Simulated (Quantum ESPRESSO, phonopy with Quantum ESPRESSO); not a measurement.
# BeS (F-43m): linear response and finite displacements, part 2 of 4

Aim: phonons of BeS (F-43m) by perturbation theory and by displaced supercells.

Quantum ESPRESSO 7.5; DFT PBE, scalar-relativistic, plane waves, GBRV ultrasoft pseudopotentials.

So far. Step 2 (A first look): A gap of 3.1 eV opens on this mesh, so the crystal is taken as an insulator; the start stands at 1.6 GPa. Step 4 (Ground state): The cell stands at 0.0060 GPa, close enough for phonons. The relaxed cell has a = 4.877 Å (conventional setting).

The database entry behind the starting cell differs from later determinations by our own check (0.1 to 0.3 % short, probably kX units), so it need not match the best structure at ambient conditions.

## (5) Linear response on the mesh

Linear response treats each wavevector in the unit cell, with no supercell; the 2×2×2 mesh fixes the range of the force constants to be had.

Contents of ph.in:

```
phonons
 &inputph
    prefix='x',
    outdir='./tmp',
    fildyn='x.dyn',
    tr2_ph=1.0d-18,
    epsil=.true.,
    ldisp=.true.,
    nq1=2,
    nq2=2,
    nq3=2,
 /
```

Command:

```
> OMP_NUM_THREADS=1 mpirun -n 4 ph.x -nk 4 -in ph.in > ph.out
```

Numbers of over 12 decimals in the logs are rounded to 6 here.

What it wrote:

```text
[banners, grids, parts of the stress and lines that vanish by symmetry left out]
[banner, memory and clock lines left out]
Program PHONON v.7.5

     ./tmp/x.save/

     IMPORTANT: XC functional enforced from input :
     Exchange-correlation= PBE
                           (   1   4   3   4   0   0   0)
     Any further DFT definition will be discarded
     Please, verify this is what you really want

     G-vector sticks info

     Reading collected, re-writing distributed wavefunctions in ./tmp/

     Dynamical matrices for ( 2, 2, 2)  uniform grid of q-points
     (   3 q-points):
       N         xq(1)         xq(2)         xq(3)
       1   0.000000000   0.000000000   0.000000000
       2   0.500000000  -0.500000000   0.500000000
       3   0.000000000  -1.000000000   0.000000000

     Number and degeneracy of irreps per q-point
       N         xq(1)         xq(2)         xq(3)   N irreps
       1   0.000000000   0.000000000   0.000000000       2
        3   3
       2   0.500000000  -0.500000000   0.500000000       4
        1   1   2   2
       3   0.000000000  -1.000000000   0.000000000       4
        1   1   2   2

     Calculation of q =    0.0000000   0.0000000   0.0000000

     phonons

     bravais-lattice index     =            2
     lattice parameter (alat)  =       9.2164  a.u.
     unit-cell volume          =     195.7131 (a.u.)^3
     number of atoms/cell      =            2
     number of atomic types    =            2
     kinetic-energy cut-off    =      45.0000  Ry
     charge density cut-off    =     270.0000  Ry
     convergence threshold     =      1.0E-18
     beta                      =       0.7000
     number of iterations used =            4
     Exchange-correlation= PBE
                           (   1   4   3   4   0   0   0)

     celldm(1)=    9.21637  celldm(2)=    0.00000  celldm(3)=    0.00000
     celldm(4)=    0.00000  celldm(5)=    0.00000  celldm(6)=    0.00000

     crystal axes: (cart. coord. in units of alat)
               a(1) = ( -0.5000  0.0000  0.5000 )
               a(2) = (  0.0000  0.5000  0.5000 )
               a(3) = ( -0.5000  0.5000  0.0000 )

     reciprocal axes: (cart. coord. in units 2 pi/alat)
               b(1) = ( -1.0000 -1.0000  1.0000 )
               b(2) = (  1.0000  1.0000  1.0000 )
               b(3) = ( -1.0000  1.0000 -1.0000 )

     Atoms inside the unit cell:

     Cartesian axes

     site n.  atom      mass           positions (alat units)
        1  Be      9.0122   tau(    1) = (    0.00000    0.00000    0.00000  )
        2  S      32.0600   tau(    2) = (   -0.25000    0.25000    0.25000  )

     Computing dynamical matrix for
                    q = (   0.0000000   0.0000000   0.0000000 )

     25 Sym.Ops. (with q -> -q+G )

     G cutoff =  580.9302  (  14649 G-vectors)     FFT grid: ( 36, 36, 36)
     G cutoff =  387.2868  (   7943 G-vectors)  smooth grid: ( 27, 27, 27)
     number of k points=    29

     PseudoPot. # 1 for Be read from file:
     ./pseudo/Be.upf
     Pseudo is Ultrasoft, Zval =  4.0

     PseudoPot. # 2 for S  read from file:
     ./pseudo/S.upf
     Pseudo is Ultrasoft + core correction, Zval =  6.0

     Mode symmetry, T_d (-43m)  point group:

     Electric field:
     Dielectric constant
     Born effective charges in two ways

     Atomic displacements:
     There are    2 irreducible representations

     Representation     1      3 modes -  To be done

     Representation     2      3 modes -  To be done

     Alpha used in Ewald sum =   2.8000

     Electric Fields Calculation

      thresh= 1.000E-02 alpha_mix =  0.700 |ddv_scf|^2 =  1.172E-07

      [... iterations left out ...]
      thresh= 1.125E-10 alpha_mix =  0.700 |ddv_scf|^2 =  3.800E-20

     End of electric fields calculation

          Dielectric constant in cartesian axis

          (       5.269599950      -0.000000000      -0.000000000 )
          (      -0.000000000       5.269599950      -0.000000000 )
          (       0.000000000       0.000000000       5.269599950 )

          Effective charges (d Force / dE) in cartesian axis without acoustic sum rule applied (asr)

           atom    1  Be    Mean Z*:        1.62774
      Ex  (        1.62774        0.00000       -0.00000 )
      Ey  (       -0.00000        1.62774        0.00000 )
      Ez  (       -0.00000        0.00000        1.62774 )
           atom    2  S     Mean Z*:       -1.62527
      Ex  (       -1.62527       -0.00000       -0.00000 )
      Ey  (       -0.00000       -1.62527        0.00000 )
      Ez  (       -0.00000        0.00000       -1.62527 )

          Effective charges Sum: Mean:        0.00247
              0.00247       -0.00000       -0.00000
             -0.00000        0.00247        0.00000
             -0.00000        0.00000        0.00247

          Effective charges (d Force / dE) in cartesian axis with asr applied:
           atom    1  Be    Mean Z*:        1.62650
      E*x (        1.62650        0.00000        0.00000 )
      E*y (        0.00000        1.62650       -0.00000 )
      E*z (        0.00000        0.00000        1.62650 )
           atom    2  S     Mean Z*:       -1.62650
      E*x (       -1.62650       -0.00000       -0.00000 )
      E*y (       -0.00000       -1.62650        0.00000 )
      E*z (       -0.00000       -0.00000       -1.62650 )

     Representation #   1 modes #   1   2   3

     Self-consistent Calculation

      thresh= 1.000E-02 alpha_mix =  0.700 |ddv_scf|^2 =  1.855E-07

      [... iterations left out ...]
      thresh= 2.196E-10 alpha_mix =  0.700 |ddv_scf|^2 =  5.999E-20

     End of self-consistent calculation

     Convergence has been achieved

     Representation #   2 modes #   4   5   6

     Self-consistent Calculation

      thresh= 1.000E-02 alpha_mix =  0.700 |ddv_scf|^2 =  2.818E-07

      [... iterations left out ...]
      thresh= 1.237E-09 alpha_mix =  0.700 |ddv_scf|^2 =  9.497E-19

     End of self-consistent calculation

     Convergence has been achieved

     Number of q in the star =    1
     List of q in the star:
          1   0.000000000   0.000000000   0.000000000

          Dielectric constant in cartesian axis

          (       5.269599950      -0.000000000      -0.000000000 )
          (      -0.000000000       5.269599950      -0.000000000 )
          (       0.000000000       0.000000000       5.269599950 )

          Effective charges (d Force / dE) in cartesian axis without acoustic sum rule applied (asr)

           atom    1  Be    Mean Z*:        1.62774
      Ex  (        1.62774        0.00000       -0.00000 )
      Ey  (       -0.00000        1.62774        0.00000 )
      Ez  (       -0.00000        0.00000        1.62774 )
           atom    2  S     Mean Z*:       -1.62527
      Ex  (       -1.62527       -0.00000       -0.00000 )
      Ey  (       -0.00000       -1.62527        0.00000 )
      Ez  (       -0.00000        0.00000       -1.62527 )

          Effective charges Sum: Mean:        0.00247
              0.00247       -0.00000       -0.00000
             -0.00000        0.00247        0.00000
             -0.00000        0.00000        0.00247

          Effective charges (d Force / dE) in cartesian axis with asr applied:
           atom    1  Be    Mean Z*:        1.62650
      E*x (        1.62650        0.00000        0.00000 )
      E*y (        0.00000        1.62650       -0.00000 )
      E*z (        0.00000        0.00000        1.62650 )
           atom    2  S     Mean Z*:       -1.62650
      E*x (       -1.62650       -0.00000       -0.00000 )
      E*y (       -0.00000       -1.62650        0.00000 )
      E*z (       -0.00000       -0.00000       -1.62650 )

          Effective charges (d P / du) in cartesian axis

           atom      1Be
      Px  (        1.62774        0.00000       -0.00000 )
      Py  (        0.00000        1.62774       -0.00000 )
      Pz  (        0.00000       -0.00000        1.62774 )
           atom      2S
      Px  (       -1.62527        0.00000       -0.00000 )
      Py  (        0.00000       -1.62527       -0.00000 )
      Pz  (       -0.00000       -0.00000       -1.62527 )

     Diagonalizing the dynamical matrix

     q = (    0.000000000   0.000000000   0.000000000 )

 **************************************************************************
     freq (    1) =      -0.558241 [THz] =     -18.620919 [cm-1]
     freq (    2) =      -0.558241 [THz] =     -18.620919 [cm-1]
     freq (    3) =      -0.558241 [THz] =     -18.620919 [cm-1]
     freq (    4) =      16.720759 [THz] =     557.744489 [cm-1]
     freq (    5) =      16.720759 [THz] =     557.744489 [cm-1]
     freq (    6) =      16.720759 [THz] =     557.744489 [cm-1]
 **************************************************************************

     Mode symmetry, T_d (-43m)  point group:

     freq (   1-   3) =        -18.6  [cm-1]   --> T_2  G_15 P_4   I+R
     freq (   4-   6) =        557.7  [cm-1]   --> T_2  G_15 P_4   I+R

     Calculation of q =    0.5000000  -0.5000000   0.5000000
     [... set-up and bands at k+q left out ...]

     Mode symmetry, C_3v (3m)   point group:

     Atomic displacements:
     There are    4 irreducible representations

     Representation     1      1 modes -  To be done

     Representation     2      1 modes -  To be done

     Representation     3      2 modes -  To be done

     Representation     4      2 modes -  To be done

     Message from routine init_vloc:
     Interpolation table for Vloc re-allocated

     Alpha used in Ewald sum =   2.8000

     Representation #   1 mode #   1

     Self-consistent Calculation

      thresh= 1.000E-02 alpha_mix =  0.700 |ddv_scf|^2 =  3.807E-05

      [... iterations left out ...]
      thresh= 3.269E-10 alpha_mix =  0.700 |ddv_scf|^2 =  7.343E-19

     End of self-consistent calculation

     Convergence has been achieved

     Representation #   2 mode #   2

     Self-consistent Calculation

[...]
[... iterations left out ...]
[...]
End of self-consistent calculation

     Convergence has been achieved

     Representation #   3 modes #   3   4

     Self-consistent Calculation

[...]
[... iterations left out ...]
[...]
End of self-consistent calculation

     Convergence has been achieved

     Representation #   4 modes #   5   6

     Self-consistent Calculation

[...]
[... iterations left out ...]
[...]
End of self-consistent calculation

     Convergence has been achieved

     Number of q in the star =    4
     List of q in the star:
          1   0.500000000  -0.500000000   0.500000000
          2  -0.500000000   0.500000000   0.500000000
          3   0.500000000   0.500000000  -0.500000000
          4  -0.500000000  -0.500000000  -0.500000000

     Diagonalizing the dynamical matrix

     q = (    0.500000000  -0.500000000   0.500000000 )

 **************************************************************************
     freq (    1) =       4.929056 [THz] =     164.415606 [cm-1]
     freq (    2) =       4.929056 [THz] =     164.415606 [cm-1]
     freq (    3) =      11.015318 [THz] =     367.431455 [cm-1]
     freq (    4) =      16.100296 [THz] =     537.048054 [cm-1]
     freq (    5) =      16.100296 [THz] =     537.048054 [cm-1]
     freq (    6) =      18.080033 [THz] =     603.084972 [cm-1]
 **************************************************************************

     Mode symmetry, C_3v (3m)   point group:

     freq (   1-   2) =        164.4  [cm-1]   --> E    L_3
     freq (   3-   3) =        367.4  [cm-1]   --> A_1  L_1
     freq (   4-   5) =        537.0  [cm-1]   --> E    L_3
     freq (   6-   6) =        603.1  [cm-1]   --> A_1  L_1

     Calculation of q =    0.0000000  -1.0000000   0.0000000
     [... set-up and bands at k+q left out ...]

     Mode symmetry, D_2d (-42m) point group:

     Atomic displacements:
     There are    4 irreducible representations

     Representation     1      1 modes -  To be done

     Representation     2      1 modes -  To be done

     Representation     3      2 modes -  To be done

     Representation     4      2 modes -  To be done

     Alpha used in Ewald sum =   2.8000

     Representation #   1 mode #   1

     Self-consistent Calculation

[...]
[... iterations left out ...]
[...]
End of self-consistent calculation

     Convergence has been achieved

     Representation #   2 mode #   2

     Self-consistent Calculation

[...]
[... iterations left out ...]
[...]
End of self-consistent calculation

     Convergence has been achieved

     Representation #   3 modes #   3   4

     Self-consistent Calculation

      thresh= 1.000E-02 alpha_mix =  0.700 |ddv_scf|^2 =  1.252E-06

      [... iterations left out ...]
      thresh= 2.975E-10 alpha_mix =  0.700 |ddv_scf|^2 =  7.450E-19

     End of self-consistent calculation

     Convergence has been achieved

     Representation #   4 modes #   5   6

     Self-consistent Calculation

      thresh= 1.000E-02 alpha_mix =  0.700 |ddv_scf|^2 =  1.314E-06

      [... iterations left out ...]
      thresh= 1.313E-10 alpha_mix =  0.700 |ddv_scf|^2 =  7.804E-20

     End of self-consistent calculation

     Convergence has been achieved

     Number of q in the star =    3
     List of q in the star:
          1   0.000000000  -1.000000000   0.000000000
          2   0.000000000   0.000000000  -1.000000000
          3  -1.000000000   0.000000000   0.000000000

     Diagonalizing the dynamical matrix

     q = (    0.000000000  -1.000000000   0.000000000 )

 **************************************************************************
     freq (    1) =       6.992638 [THz] =     233.249312 [cm-1]
     freq (    2) =       6.992638 [THz] =     233.249312 [cm-1]
     freq (    3) =      11.035618 [THz] =     368.108601 [cm-1]
     freq (    4) =      14.978151 [THz] =     499.617351 [cm-1]
     freq (    5) =      14.978151 [THz] =     499.617351 [cm-1]
     freq (    6) =      19.466163 [THz] =     649.321301 [cm-1]
 **************************************************************************

     Mode symmetry, D_2d (-42m) point group:

     freq (   1-   2) =        233.2  [cm-1]   --> E    X_5  W_3
     freq (   3-   3) =        368.1  [cm-1]   --> A_1  X_1  W_1
     freq (   4-   5) =        499.6  [cm-1]   --> E    X_5  W_3
     freq (   6-   6) =        649.3  [cm-1]   --> B_2  X_3  W_2
```

The job ended after 1.8 min (4 MPI ranks of Arm Neoverse V2, shared host).

Read from the output:

| Quantity | Value |
| --- | --- |
| miss of the charge sum rule | 0.002470 e |
| largest acoustic frequency at the zone centre before the sum rule | -18.62 cm⁻¹ |
| highest optical zone-centre mode (no LO-TO term) | 557.7 cm⁻¹ |
| lowest optical zone-centre mode | 557.7 cm⁻¹ |
| mean high-frequency dielectric constant | 5.270 |
| largest Born charge in size (third of the trace) | 1.628 e |
| lowest mode on the q mesh (acoustic ones at the zone centre apart) | 164.4 cm⁻¹ |

Frequencies (cm⁻¹) at each irreducible wavevector; negative means imaginary. Frequencies by wavevector:

```csv
q (fractions),star,mode 1,mode 2,mode 3,mode 4,mode 5,mode 6
0 0 0,1,-18.62,-18.62,-18.62,557.7,557.7,557.7
0 0 -0.5,4,164.4,164.4,367.4,537,537,603.1
0 -0.5 -0.5,3,233.2,233.2,368.1,499.6,499.6,649.3
```

Optical modes; normalised displacements of the dynamical-matrix file. The modes at Γ (shares of kinetic energy by element, %):

```csv
mode,frequency (cm⁻¹),symmetry,Be %,S %
1,557.7,T2,78,22
2,557.7,T2,78,22
3,557.7,T2,78,22
```

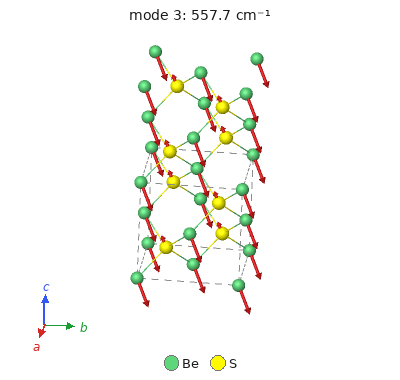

Displacement patterns of mode 3 at Γ; arrows are exaggerated. Bonds to atoms that aren't drawn are left out. 1×1×2 conventional cells are drawn. Some periodic images of atoms are drawn too.

Born charge (rows field, columns displacement), before the sum rule (e), principal values of the symmetric part by kind of site:

```csv
atom,atoms with these values,low,middle,high,mean
Be1,1,1.63,1.63,1.63,1.63
S2,1,-1.63,-1.63,-1.63,-1.63
```

In full for Be1:

```
1.63 0.00 0.00
0.00 1.63 0.00
0.00 0.00 1.63
```

High-frequency dielectric tensor:

```
5.27 0.00 0.00
0.00 5.27 0.00
0.00 0.00 5.27
```

The acoustic modes at Γ come out as far as 18.6 cm⁻¹ from zero, where they should vanish, a sizeable error of basis and grid; the Born charges miss their sum rule by 0.0025 e, which is good.

## (6) Fourier transform to real space

The dynamical matrices of the mesh are Fourier-transformed to force constants in real space, after the long-range dipole part is taken out.

Contents of q2r.in:

```
 &input
    fildyn='x.dyn',
    zasr='simple',
    flfrc='x.fc',
 /
```

Command:

```
> q2r.x < q2r.in > q2r.out
```

What it wrote:

```text
[banners, grids, parts of the stress and lines that vanish by symmetry left out]
[banner, memory and clock lines left out]
Program Q2R v.7.5

  reading grid info from file x.dyn0

  reading force constants from file x.dyn1
 macroscopic fields = T
   5.26960  -0.00000   0.00000
  -0.00000   5.26960   0.00000
[...]
na=            1
[...]
na=            2
[...]
-0.00000  -1.62527   0.00000
  -0.00000   0.00000  -1.62527
  alpha Ewald:    2.151593
  nqs=            1
 q=   0.00000000  0.00000000  0.00000000
  reading force constants from file x.dyn2
  alpha Ewald:    2.151593
  nqs=            4
 q=   0.50000000 -0.50000000  0.50000000
[...]
reading force constants from file x.dyn3
  alpha Ewald:    2.151593
  nqs=            3
[...]
q=   0.00000000  0.00000000 -1.00000000
 q=  -1.00000000  0.00000000  0.00000000

      q-space grid ok, #points =    8

      fft-check success (sum of imaginary terms < 10^-12)
```

It took 0.49 s on 1 thread.

## (7) Interpolated phonon bands

From the force constants any wavevector is cheap; points of the mesh come back as solved, but for the sum rule and, in polar crystals, the LO-TO term at Γ; the rest is interpolation.

Contents of matdyn.in:

```
 &input
    asr='simple',
    flfrc='x.fc',
    flfrq='x.freq',
    flvec='x.modes',
    q_in_band_form=.true.,
    q_in_cryst_coord=.true.,
 /
8
  0.0000000   0.0000000   0.0000000  12  ! GAMMA
  0.0000000   0.5000000   0.5000000  12  ! X
  0.0000000   0.6250000   0.3750000   1  ! U
 -0.3750000   0.3750000  -0.0000000  12  ! K
  0.0000000   0.0000000   0.0000000  12  ! GAMMA
  0.0000000   0.5000000  -0.0000000  12  ! L
 -0.2500000   0.5000000   0.2500000  12  ! W
  0.0000000   0.5000000   0.5000000   1  ! X
```

Command:

```
> matdyn.x -in matdyn.in > matdyn.out
```

What it wrote:

```text
[banner, memory and clock lines left out]
Program MATDYN v.7.5

 mass for atomic type   1 not given; uses mass from file x.fc
 mass for atomic type   2 not given; uses mass from file x.fc
```

The job ended after 0.5 s (1 thread).

This step gave:

| Quantity | Value |
| --- | --- |
| lowest frequency on the path | 0 cm⁻¹ |

Matdyn.x, sum rule simple. The phonon branches at the labelled points (cm⁻¹):

```csv
point,branch 1,branch 2,branch 3,branch 4,branch 5,branch 6
Γ,0,0,0,559,559,658
X,234,234,368,501,501,650
U,217,291,343,514,529,610
jump to K,217,291,343,514,529,610
Γ,0,0,0,559,559,658
L,165,165,368,538,538,604
W,265,269,336,507,562,582
X,234,234,368,501,501,650
```

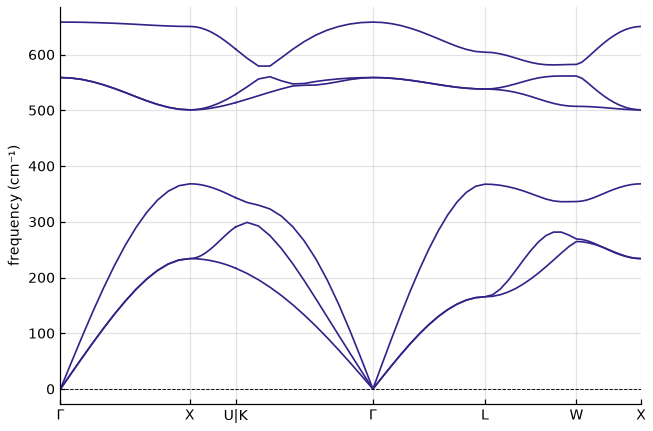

Phonon branches along the path.

All branches are real along the path.

(Part 2 of 4 ends here.)

[Host names and launcher messages were left out of these logs when they were recorded.]

[Logs are printed without paths, hosts, clocks, repeated set-up lines and the standing remarks that a program may print on its own settings, such as how far it seeks lower states.]

[Hosts, paths, dates, database ids (printed as entryN), source tags and the programs' standing remarks are cut or masked in the printed files.]
